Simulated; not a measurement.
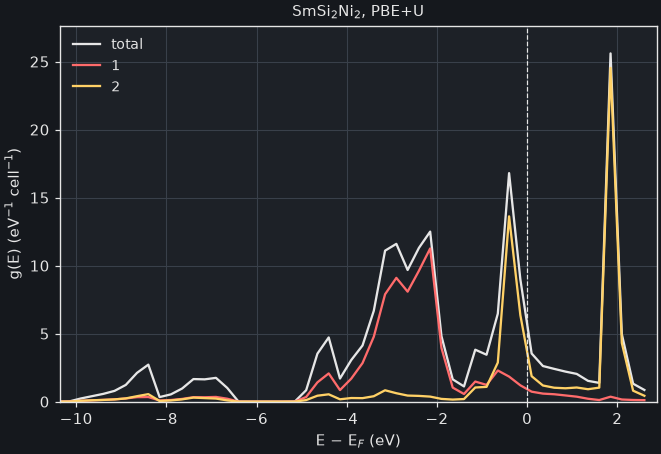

Density of states. Energies are counted from the Fermi level. The partial curves are projected on Löwdin-orthogonalised atomic shells.

System: SmSi₂Ni₂, space group I4/mmm, 5 atoms in the cell; a = 5.65 Å, b = 5.65 Å, c = 5.65 Å, α = 137.87°, β = 137.87°, γ = 61.10°.

Method: DFT with PBE, PAW plane waves, Ueff = 5.01 eV on Ni d; Ueff = 2.16 eV on Sm f, no spin polarisation, 6×6×6 k mesh, 420 eV cutoff.

Q: The numbered curves are projections. Which is which? The candidates: Ni, Sm.

A: 1 is Ni; 2 is Sm.

Q: What is the density of states at the Fermi level?

A: It is a metal. The density of states at the Fermi level isn't well fixed here: it changes fast, and within 0.3 eV it runs from 2.8 to 14 per eV and cell.

The open f shell carries no moment in this run, so this isn't likely the ground state. This magnetic state lies 981 meV an atom above the lowest one found. Spin-orbit coupling is left out, which matters for Sm.

Cost: the run behind this (5 atoms in its input) took 2.3 min of wall time on one thread (processor not recorded). The program was a development build.
